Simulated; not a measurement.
**C4H5F3: a spread of methods and bases**

Aim: run C4H5F3 under a spread of inputs, and see what each costs and gives.

The runs use an electronic-structure code, Gaussian basis; the settings change from run to run.

## 1. The relaxed structure

The geometry comes from an earlier relaxation with PBE0-D4 in a triple-zeta def2 set; it is a stationary point, not always the lowest conformer.

SMILES `FC1[C@@H](F)C[C@@H]1F`, 12 atoms, charge 0, spin multiplicity 1.

Atoms are counted from 1 here; the program's logs count them from 0.

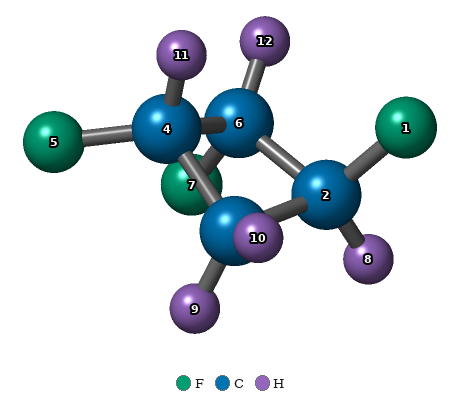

The geometry (fluorine teal, carbon blue, hydrogen purple); atoms are numbered from 1 in the order of the file.

## 2. PBE0/def2-TZVP

Set apart from the defaults: atoms shaken by 0.03 Å, finite nuclei, D3(BJ) dispersion, the search for lower states set to full.

The input, in.yaml:

```yaml
crystal:
  periodic: [false, false, false]
  atoms:
    - {symbol: F, position_ang: [-1.876956, -0.172308, -0.869182]}
    - {symbol: C, position_ang: [-0.919300, 0.560695, -0.213325]}
    - {symbol: C, position_ang: [-0.397060, -0.266256, 0.959035]}
    - {symbol: C, position_ang: [0.733684, -0.659651, 0.061418]}
    - {symbol: F, position_ang: [1.926592, -0.863744, 0.604755]}
    - {symbol: C, position_ang: [0.448269, 0.491122, -0.884951]}
    - {symbol: F, position_ang: [1.190503, 1.497791, -0.541802]}
    - {symbol: H, position_ang: [-1.260012, 1.572928, -0.036136]}
    - {symbol: H, position_ang: [0.056258, 0.368744, 1.744162]}
    - {symbol: H, position_ang: [-1.041144, -1.023547, 1.444500]}
    - {symbol: H, position_ang: [0.493091, -1.734871, -0.406401]}
    - {symbol: H, position_ang: [0.490655, 0.257005, -1.946198]}
basis:
  gaussian: {orbitals: def2-TZVP, nuclear_model: gaussian}
hamiltonian: {xc: {name: PBE0}, dispersion: d3bj}
scf: {lower_state_search: full}
output: {forces: true}
```

Run with:

```console
$ dft run in.yaml --threads 4 --pin off --events-out ev --progress --plain --max-ram 11315MiB
```

Output:

```text
Functional definition: PBE0
  name "PBE0"
  cite "Adamo & Barone, J. Chem. Phys. 110, 6158 (1999) doi:10.1063/1.478522"
  cite "Perdew, Burke & Ernzerhof, Phys. Rev. Lett. 77, 3865 (1996) doi:10.1103/PhysRevLett.77.3865"
  parent pbe
  parameter a = 0.25
  parameter kappa = 0.804
  parameter beta = 0.06672455060314922
  exchange = (1 - a)*pbe_x(kappa = kappa, mu = beta*pi^2/3) + a*exact_x
  correlation = pbe_c(beta = beta)
1408 factors; their error is unknown
mean field evaluation 1: about -12365.3621 eV, gradient 5.2e1 eV
mean field evaluation 2: about -12364.3487 eV, gradient 5.5e1 eV
mean field evaluation 4: about -12370.9050 eV, gradient 3.2e0 eV
mean field evaluation 8: about -12370.9192 eV, gradient 2.6e-2 eV
mean field evaluation 16: about -12370.9184 eV, gradient 4.2e-4 eV
mean field -12370.91840024 eV, -454.6228658990 hartree, gradient 1.9e-5 eV, S^2 0.000000; 0 other end points of the search recorded, 0 dependent functions left out
the calculation of the forces begins
reference -12370.91842635 eV, -454.6228668587 hartree; 28, 28 occupied and 219, 219 virtual orbitals, 1408 factors
Total energy: -12371.11769091 eV, -454.6301896962 hartree
Atom 0 at    -1.876956    -0.172308    -0.869182 Å, force    -0.119752     0.230758    -0.432389 eV/Å
Atom 1 at    -0.919300     0.560695    -0.213325 Å, force    -0.703383    -0.138814     0.309633 eV/Å
Atom 2 at    -0.397060    -0.266256     0.959035 Å, force     0.282078     0.726192     1.406726 eV/Å
Atom 3 at     0.733684    -0.659651     0.061418 Å, force    -1.414804    -4.955090    -1.349847 eV/Å
Atom 4 at     1.926592    -0.863744     0.604755 Å, force     1.680335     0.645767     0.644058 eV/Å
Atom 5 at     0.448269     0.491122    -0.884951 Å, force    -0.951114    -2.794720    -0.442315 eV/Å
Atom 6 at     1.190503     1.497791    -0.541802 Å, force     1.698168     3.013634     0.408381 eV/Å
Atom 7 at    -1.260012     1.572928    -0.036136 Å, force    -0.332479     0.235411     0.077911 eV/Å
Atom 8 at     0.056258     0.368744     1.744162 Å, force    -0.494733     0.010690    -0.188283 eV/Å
Atom 9 at    -1.041144    -1.023547     1.444500 Å, force     0.286310     0.387464    -0.492865 eV/Å
Atom 10 at     0.493091    -1.734871    -0.406401 Å, force     0.089359     2.377326     0.315190 eV/Å
Atom 11 at     0.490655     0.257005    -1.946198 Å, force    -0.019985     0.261383    -0.256199 eV/Å
Dipole moment:    -0.186089     0.025122     0.021638 e Å
```

It took 5.5 s on 4 threads of Arm Neoverse V1, shared host; peak memory 0.72 GiB.

Largest force 5.327 eV/Å, dipole 0.91 D.

## 3. r2SCAN/cc-pVTZ

This run has D4 dispersion, high accuracy.

The input, in.yaml:

```yaml
crystal:
  periodic: [false, false, false]
  atoms:
    - {symbol: F, position_ang: [-1.860383, -0.149488, -0.894819]}
    - {symbol: C, position_ang: [-0.904815, 0.543722, -0.184859]}
    - {symbol: C, position_ang: [-0.365105, -0.271570, 0.998937]}
    - {symbol: C, position_ang: [0.749578, -0.764878, 0.073168]}
    - {symbol: F, position_ang: [2.006104, -0.861323, 0.589141]}
    - {symbol: C, position_ang: [0.470772, 0.425611, -0.863760]}
    - {symbol: F, position_ang: [1.244515, 1.508088, -0.534458]}
    - {symbol: H, position_ang: [-1.263271, 1.557197, -0.000451]}
    - {symbol: H, position_ang: [0.039193, 0.394487, 1.762888]}
    - {symbol: H, position_ang: [-1.034379, -1.002292, 1.450003]}
    - {symbol: H, position_ang: [0.496166, -1.708412, -0.417644]}
    - {symbol: H, position_ang: [0.498626, 0.273860, -1.944146]}
basis:
  gaussian: {orbitals: cc-pVTZ}
hamiltonian: {xc: {name: r2SCAN}, dispersion: d4}
accuracy: high
output: {forces: true}
```

Same command.

Output:

```text
Functional definition: r2SCAN
  name "r2SCAN"
  cite "Furness, Kaplan, Ning, Perdew & Sun, J. Phys. Chem. Lett. 11, 8208 (2020) doi:10.1021/acs.jpclett.0c02405"
  cite "Furness, Kaplan, Ning, Perdew & Sun, J. Phys. Chem. Lett. 11, 9248 (2020) doi:10.1021/acs.jpclett.0c03077"
  parent r2scan
  parameter k0 = 0.174
  parameter k1 = 0.065
  parameter a1 = 4.9479
  exchange = r2scan_x(k0 = k0, k1 = k1, a1 = a1)
  correlation = r2scan_c
5043 factors; integrals over basis functions are off by at most 3.5e-9 eV
mean field evaluation 1: about -12371.2556 eV, gradient 5.6e1 eV
mean field evaluation 2: about -12367.6433 eV, gradient 6.7e1 eV
mean field evaluation 4: about -12377.7486 eV, gradient 4.9e0 eV
mean field evaluation 8: about -12377.7803 eV, gradient 8.9e-2 eV
mean field evaluation 16: about -12377.7803 eV, gradient 2.1e-5 eV
mean field -12377.78034594 eV, -454.8750377526 hartree, gradient 8.3e-8 eV, S^2 0.000000; 0 other end points of the search recorded, 0 dependent functions left out
the calculation of the forces begins
reference -12377.78034673 eV, -454.8750377815 hartree; 28, 28 occupied and 252, 252 virtual orbitals, 5043 factors
Total energy: -12377.83827814 eV, -454.8771667215 hartree
Atom 0 at    -1.860383    -0.149488    -0.894819 Å, force    -0.206264    -0.200320    -0.165188 eV/Å
Atom 1 at    -0.904815     0.543722    -0.184859 Å, force     0.036281     0.260723     0.105391 eV/Å
Atom 2 at    -0.365105    -0.271570     0.998937 Å, force    -0.059601    -0.035352     0.242781 eV/Å
Atom 3 at     0.749578    -0.764878     0.073168 Å, force    -0.170987    -0.149567    -0.119221 eV/Å
Atom 4 at     2.006104    -0.861323     0.589141 Å, force     0.309443     0.009792     0.123901 eV/Å
Atom 5 at     0.470772     0.425611    -0.863760 Å, force    -0.088851    -0.150075    -0.282441 eV/Å
Atom 6 at     1.244515     1.508088    -0.534458 Å, force     0.201754     0.244344     0.138067 eV/Å
Atom 7 at    -1.263271     1.557197    -0.000451 Å, force     0.003425     0.019952     0.002379 eV/Å
Atom 8 at     0.039193     0.394487     1.762888 Å, force     0.009769    -0.005757    -0.016266 eV/Å
Atom 9 at    -1.034379    -1.002292     1.450003 Å, force    -0.001613     0.013138     0.002695 eV/Å
Atom 10 at     0.496166    -1.708412    -0.417644 Å, force    -0.024771    -0.010341    -0.010969 eV/Å
Atom 11 at     0.498626     0.273860    -1.944146 Å, force    -0.008587     0.003463    -0.021130 eV/Å
Dipole moment:    -0.245570    -0.069056     0.038716 e Å
```

Run time: 41 s. Hardware: 4 threads of Arm Neoverse V1, shared host; peak memory 2.4 GiB.

Largest force 0.346 eV/Å, dipole 1.24 D.

## 4. B3LYP/6-31G*

This run has atoms shaken by 0.08 Å, a grid of angular degree 11, finite nuclei, D4 dispersion.

The input, in.yaml:

```yaml
crystal:
  periodic: [false, false, false]
  atoms:
    - {symbol: F, position_ang: [-1.763698, -0.200953, -1.052458]}
    - {symbol: C, position_ang: [-0.926940, 0.555876, -0.116153]}
    - {symbol: C, position_ang: [-0.264872, -0.229345, 1.049375]}
    - {symbol: C, position_ang: [0.528776, -0.786750, 0.085744]}
    - {symbol: F, position_ang: [1.934736, -0.769440, 0.497923]}
    - {symbol: C, position_ang: [0.526338, 0.588815, -0.783398]}
    - {symbol: F, position_ang: [1.068145, 1.491161, -0.670384]}
    - {symbol: H, position_ang: [-1.363107, 1.712238, 0.096465]}
    - {symbol: H, position_ang: [0.049086, 0.376928, 1.833575]}
    - {symbol: H, position_ang: [-0.986576, -1.019224, 1.359831]}
    - {symbol: H, position_ang: [0.276951, -1.684896, -0.374187]}
    - {symbol: H, position_ang: [0.395093, 0.382528, -1.918707]}
basis:
  gaussian: {orbitals: "6-31G*", final_grid: {core_spheres: 5, valence_spheres: 4, degree: 11}, nuclear_model: gaussian}
hamiltonian: {xc: {name: B3LYP}, dispersion: d4}
output: {forces: true}
```

Launched as before.

Output:

```text
Functional definition: B3LYP
  name "B3LYP"
  cite "Stephens, Devlin, Chabalowski & Frisch, J. Phys. Chem. 98, 11623 (1994) doi:10.1021/j100096a001"
  cite "Becke, Phys. Rev. A 38, 3098 (1988) doi:10.1103/PhysRevA.38.3098"
  cite "Lee, Yang & Parr, Phys. Rev. B 37, 785 (1988) doi:10.1103/PhysRevB.37.785"
  cite "Vosko, Wilk & Nusair, Can. J. Phys. 58, 1200 (1980) doi:10.1139/p80-159"
  parameter a0 = 0.2
  parameter ax = 0.72
  parameter ac = 0.81
  exchange = (1 - a0 - ax)*slater_x + ax*b88_x + a0*exact_x
  correlation = (1 - ac)*vwn_rpa_c + ac*lyp_c
1118 factors; integrals over basis functions are off by at most 8.0e-4 eV
mean field evaluation 1: about -12367.6774 eV, gradient 4.7e1 eV
mean field evaluation 2: about -12366.9641 eV, gradient 5.1e1 eV
mean field evaluation 4: about -12372.0449 eV, gradient 2.1e0 eV
mean field evaluation 8: about -12372.3633 eV, gradient 4.7e-1 eV
mean field evaluation 16: about -12372.3637 eV, gradient 2.6e-4 eV
mean field -12372.36371464 eV, -454.6759802237 hartree, gradient 3.3e-5 eV, S^2 0.000000; 0 other end points of the search recorded, 0 dependent functions left out
the calculation of the forces begins
reference -12372.36398649 eV, -454.6759902140 hartree; 28, 28 occupied and 87, 87 virtual orbitals, 1118 factors
Total energy: -12372.73836285 eV, -454.6897482916 hartree
Atom 0 at    -1.763698    -0.200953    -1.052458 Å, force     1.014633     0.969925     2.258399 eV/Å
Atom 1 at    -0.926940     0.555876    -0.116153 Å, force    -1.598890     3.995742    -1.043281 eV/Å
Atom 2 at    -0.264872    -0.229345     1.049375 Å, force    -7.768833    -1.687210     0.826839 eV/Å
Atom 3 at     0.528776    -0.786750     0.085744 Å, force     9.648157     2.949657    -2.113722 eV/Å
Atom 4 at     1.934736    -0.769440     0.497923 Å, force    -0.333900    -1.519933     0.245454 eV/Å
Atom 5 at     0.526338     0.588815    -0.783398 Å, force   -19.789114   -26.669873    -7.617695 eV/Å
Atom 6 at     1.068145     1.491161    -0.670384 Å, force    17.766889    25.628816     5.652981 eV/Å
Atom 7 at    -1.363107     1.712238     0.096465 Å, force     0.495128    -3.200385    -0.553203 eV/Å
Atom 8 at     0.049086     0.376928     1.833575 Å, force     1.054483     1.050974     1.249997 eV/Å
Atom 9 at    -0.986576    -1.019224     1.359831 Å, force     0.165388     0.703545     1.133204 eV/Å
Atom 10 at     0.276951    -1.684896    -0.374187 Å, force    -0.481163    -1.574453    -0.874996 eV/Å
Atom 11 at     0.395093     0.382528    -1.918707 Å, force    -0.172779    -0.646808     0.836024 eV/Å
Dipole moment:    -0.097227     0.156962     0.190394 e Å
```

It took 1.2 s on 4 threads of Arm Neoverse V1, shared host.

Largest force 34.072 eV/Å, dipole 1.27 D.

## 5. wB97/def2-TZVPD

This run has atoms shaken by 0.03 Å, relativity set to scalar.

The input, in.yaml:

```yaml
crystal:
  periodic: [false, false, false]
  atoms:
    - {symbol: F, position_ang: [-1.878226, -0.097856, -0.928584]}
    - {symbol: C, position_ang: [-0.887666, 0.548725, -0.163955]}
    - {symbol: C, position_ang: [-0.351551, -0.323414, 1.007709]}
    - {symbol: C, position_ang: [0.762045, -0.791654, 0.055948]}
    - {symbol: F, position_ang: [2.058325, -0.822982, 0.623148]}
    - {symbol: C, position_ang: [0.477314, 0.430787, -0.838777]}
    - {symbol: F, position_ang: [1.247977, 1.495224, -0.549502]}
    - {symbol: H, position_ang: [-1.262905, 1.554777, 0.004392]}
    - {symbol: H, position_ang: [0.094918, 0.340915, 1.791002]}
    - {symbol: H, position_ang: [-1.032014, -1.021608, 1.440521]}
    - {symbol: H, position_ang: [0.479035, -1.726277, -0.445185]}
    - {symbol: H, position_ang: [0.505962, 0.297076, -1.947187]}
basis:
  gaussian: {orbitals: def2-TZVPD}
hamiltonian: {xc: {name: wB97}, pseudopotentials: {relativity: scalar}}
output: {forces: true}
```

The command is unchanged.

Output:

```text
Functional definition: wB97
  name "wB97"
  cite "Chai & Head-Gordon, J. Chem. Phys. 128, 084106 (2008) doi:10.1063/1.2834918"
  cite "Becke, J. Chem. Phys. 107, 8554 (1997) doi:10.1063/1.475007"
  parameter omega = 0.4/bohr
  parameter cx1 = 1.13116
  parameter cx2 = -2.74915
  parameter cx3 = 12.0900
  parameter cx4 = -5.71642
  parameter css1 = -2.55352
  parameter css2 = 11.8926
  parameter css3 = -26.9452
  parameter css4 = 17.0927
  parameter cos1 = 3.99051
  parameter cos2 = -17.0066
  parameter cos3 = 1.07292
  parameter cos4 = 8.88211
  # The coefficients of nought are those of the uniform gas.
  exchange = spin_sum(e_x_unif_sr(omega)*poly(b97_u_x, 1, cx1, cx2, cx3, cx4)) + exact_x_lr(omega)
  correlation = spin_sum(e_c_pw_same_spin*poly(b97_u_same, 1, css1, css2, css3, css4))
      + integral(e_c_pw_opposite_spin*poly(b97_u_opposite, 1, cos1, cos2, cos3, cos4))
1542 factors; their error is unknown
620 factors; integrals over basis functions are off by at most 3.8e-5 eV
mean field evaluation 1: about -12387.7781 eV, gradient 4.1e1 eV
mean field evaluation 2: about -12389.2067 eV, gradient 3.6e1 eV
mean field evaluation 4: about -12390.7819 eV, gradient 2.3e0 eV
mean field evaluation 8: about -12390.7968 eV, gradient 1.1e-1 eV
mean field evaluation 16: about -12390.7315 eV, gradient 1.7e-3 eV
mean field -12390.73154141 eV, -455.3509854073 hartree, gradient 4.0e-5 eV, S^2 0.000000; 0 other end points of the search recorded, 0 dependent functions left out
the calculation of the forces begins
reference -12390.73152503 eV, -455.3509848054 hartree; 28, 28 occupied and 285, 285 virtual orbitals, 1542 factors
Total energy: -12390.73152503 eV, -455.3509848054 hartree
Relativity: scalar
Atom 0 at    -1.878226    -0.097856    -0.928584 Å, force     0.447916    -0.094576     0.344496 eV/Å
Atom 1 at    -0.887666     0.548725    -0.163955 Å, force    -0.442814    -0.298124    -0.041650 eV/Å
Atom 2 at    -0.351551    -0.323414     1.007709 Å, force     0.635199     1.464223    -0.181599 eV/Å
Atom 3 at     0.762045    -0.791654     0.055948 Å, force     0.448791     0.375136     0.822706 eV/Å
Atom 4 at     2.058325    -0.822982     0.623148 Å, force    -1.205493    -0.356310    -0.710885 eV/Å
Atom 5 at     0.477314     0.430787    -0.838777 Å, force    -0.350349    -1.024646    -1.661649 eV/Å
Atom 6 at     1.247977     1.495224    -0.549502 Å, force     0.792864     1.008180     0.604375 eV/Å
Atom 7 at    -1.262905     1.554777     0.004392 Å, force     0.145461     0.149616     0.286152 eV/Å
Atom 8 at     0.094918     0.340915     1.791002 Å, force    -0.420000    -0.497938    -0.593965 eV/Å
Atom 9 at    -1.032014    -1.021608     1.440521 Å, force    -0.415860    -0.633389     0.318420 eV/Å
Atom 10 at     0.479035    -1.726277    -0.445185 Å, force     0.581073     0.016209     0.081894 eV/Å
Atom 11 at     0.505962     0.297076    -1.947187 Å, force    -0.216786    -0.108382     0.731705 eV/Å
Dipole moment:    -0.280031    -0.073959     0.052025 e Å
```

It took 17 s on 4 threads of Arm Neoverse V1, shared host; peak memory 0.89 GiB.

Largest force 1.983 eV/Å, dipole 1.41 D.

## 6. PBE-QIDH/aug-cc-pVTZ

Set apart from the defaults: coordinates scaled by 0.96, relativity set to scalar.

The input, in.yaml:

```yaml
crystal:
  periodic: [false, false, false]
  atoms:
    - {symbol: F, position_ang: [-1.785968, -0.143508, -0.859026]}
    - {symbol: C, position_ang: [-0.868623, 0.521973, -0.177465]}
    - {symbol: C, position_ang: [-0.350501, -0.260707, 0.958980]}
    - {symbol: C, position_ang: [0.719595, -0.734283, 0.070241]}
    - {symbol: F, position_ang: [1.925859, -0.826870, 0.565575]}
    - {symbol: C, position_ang: [0.451941, 0.408586, -0.829209]}
    - {symbol: F, position_ang: [1.194735, 1.447764, -0.513080]}
    - {symbol: H, position_ang: [-1.212740, 1.494909, -0.000433]}
    - {symbol: H, position_ang: [0.037625, 0.378707, 1.692372]}
    - {symbol: H, position_ang: [-0.993004, -0.962200, 1.392003]}
    - {symbol: H, position_ang: [0.476320, -1.640076, -0.400938]}
    - {symbol: H, position_ang: [0.478681, 0.262906, -1.866380]}
basis:
  gaussian: {orbitals: aug-cc-pVTZ}
hamiltonian: {xc: {name: PBE-QIDH}, pseudopotentials: {relativity: scalar}}
```

The command is unchanged.

Output:

```text
Functional definition: PBE-QIDH
  name "PBE-QIDH"
  cite "Brémond, Sancho-García, Pérez-Jiménez & Adamo, J. Chem. Phys. 141, 031101 (2014) doi:10.1063/1.4890314"
  cite "Perdew, Burke & Ernzerhof, Phys. Rev. Lett. 77, 3865 (1996) doi:10.1103/PhysRevLett.77.3865"
  parameter a = 3^(-1/3)
  parameter c = 1/3
  exchange = (1 - a)*pbe_x + a*exact_x
  correlation = (1 - c)*pbe_c + c*(mp2_os + mp2_ss)
2547 factors; integrals over basis functions are off by at most 1.1e-3 eV
mean field evaluation 1: about -12358.9737 eV, gradient 4.4e1 eV
mean field evaluation 2: about -12359.0996 eV, gradient 4.4e1 eV
mean field evaluation 4: about -12363.0514 eV, gradient 3.0e0 eV
mean field evaluation 8: about -12363.0768 eV, gradient 3.7e-1 eV
mean field evaluation 16: about -12363.0770 eV, gradient 1.0e-4 eV
mean field -12363.07699176 eV, -454.3346994526 hartree, gradient 3.8e-6 eV, S^2 0.000000; 0 other end points of the search recorded, 0 dependent functions left out
7 core orbitals not correlated: weight in the atoms' cores, before any rotation towards them, 1.000 or more for the frozen orbitals, at most 0.000 for the correlated occupied ones
reference -12363.07700860 eV, -454.3347000715 hartree; 21, 21 occupied and 409, 409 virtual orbitals, 2547 factors
second order -43.11028964 eV of doubles, -0.00000000 eV of singles
Total energy: -12377.44710515 eV, -454.8627913792 hartree
Relativity: scalar
```

Wall time 39 s (4 threads of Arm Neoverse V1, shared host); peak memory 2.9 GiB.

## 7. r2SCANh/6-31G

Options: density fitting with def2-universal-jkfit, D4 dispersion.

The input, in.yaml:

```yaml
crystal:
  periodic: [false, false, false]
  atoms:
    - {symbol: F, position_ang: [-1.860383, -0.149488, -0.894819]}
    - {symbol: C, position_ang: [-0.904815, 0.543722, -0.184859]}
    - {symbol: C, position_ang: [-0.365105, -0.271570, 0.998937]}
    - {symbol: C, position_ang: [0.749578, -0.764878, 0.073168]}
    - {symbol: F, position_ang: [2.006104, -0.861323, 0.589141]}
    - {symbol: C, position_ang: [0.470772, 0.425611, -0.863760]}
    - {symbol: F, position_ang: [1.244515, 1.508088, -0.534458]}
    - {symbol: H, position_ang: [-1.263271, 1.557197, -0.000451]}
    - {symbol: H, position_ang: [0.039193, 0.394487, 1.762888]}
    - {symbol: H, position_ang: [-1.034379, -1.002292, 1.450003]}
    - {symbol: H, position_ang: [0.496166, -1.708412, -0.417644]}
    - {symbol: H, position_ang: [0.498626, 0.273860, -1.944146]}
basis:
  gaussian: {orbitals: 6-31G, fitting: {mean_field: def2-universal-jkfit}}
hamiltonian: {xc: {name: r2SCANh}, dispersion: d4}
output: {forces: true}
```

Same command.

Output:

```text
Functional definition: r2SCANh
  name "r2SCANh"
  cite "Bursch, Neugebauer, Ehlert & Grimme, J. Chem. Phys. 156, 134105 (2022) doi:10.1063/5.0086040"
  cite "Furness, Kaplan, Ning, Perdew & Sun, J. Phys. Chem. Lett. 11, 8208 (2020) doi:10.1021/acs.jpclett.0c02405"
  cite "Furness, Kaplan, Ning, Perdew & Sun, J. Phys. Chem. Lett. 11, 9248 (2020) doi:10.1021/acs.jpclett.0c03077"
  parent r2scan
  parameter a = 0.1
  parameter k0 = 0.174
  parameter k1 = 0.065
  parameter a1 = 4.9479
  exchange = (1 - a)*r2scan_x(k0 = k0, k1 = k1, a1 = a1) + a*exact_x
  correlation = r2scan_c
621 factors; integrals over basis functions are off by at most 3.6e-2 eV
mean field evaluation 1: about -12366.3929 eV, gradient 3.7e1 eV
mean field evaluation 2: about -12366.3254 eV, gradient 3.8e1 eV
mean field evaluation 4: about -12369.1496 eV, gradient 1.9e0 eV
mean field evaluation 8: about -12369.1701 eV, gradient 6.9e-2 eV
mean field evaluation 16: about -12369.1701 eV, gradient 3.4e-5 eV
mean field -12369.17013033 eV, -454.5586181649 hartree, gradient 3.4e-5 eV, S^2 0.000000; 0 other end points of the search recorded, 0 dependent functions left out
the calculation of the forces begins
reference -12369.17013531 eV, -454.5586183480 hartree; 28, 28 occupied and 45, 45 virtual orbitals, 621 factors
Total energy: -12369.23023453 eV, -454.5608269534 hartree
Atom 0 at    -1.860383    -0.149488    -0.894819 Å, force    -1.222980    -1.003018    -0.956881 eV/Å
Atom 1 at    -0.904815     0.543722    -0.184859 Å, force     0.771144     1.243529     0.819028 eV/Å
Atom 2 at    -0.365105    -0.271570     0.998937 Å, force    -0.195864    -0.058989     0.407393 eV/Å
Atom 3 at     0.749578    -0.764878     0.073168 Å, force    -1.274402    -0.280312    -0.733568 eV/Å
Atom 4 at     2.006104    -0.861323     0.589141 Å, force     1.779480    -0.075534     0.743354 eV/Å
Atom 5 at     0.470772     0.425611    -0.863760 Å, force    -0.904153    -1.315295    -0.900131 eV/Å
Atom 6 at     1.244515     1.508088    -0.534458 Å, force     1.103012     1.484627     0.567223 eV/Å
Atom 7 at    -1.263271     1.557197    -0.000451 Å, force     0.022759     0.021951     0.022579 eV/Å
Atom 8 at     0.039193     0.394487     1.762888 Å, force     0.059183     0.010842     0.030284 eV/Å
Atom 9 at    -1.034379    -1.002292     1.450003 Å, force    -0.020506    -0.010636     0.013316 eV/Å
Atom 10 at     0.496166    -1.708412    -0.417644 Å, force    -0.091412     0.002248    -0.012934 eV/Å
Atom 11 at     0.498626     0.273860    -1.944146 Å, force    -0.026262    -0.019413     0.000337 eV/Å
Dipole moment:    -0.291411    -0.083284     0.037960 e Å
```

Wall time 2 s (4 threads of Arm Neoverse V1, shared host).

Largest force 1.935 eV/Å, dipole 1.47 D.

(Part 1 of 2 ends here.)
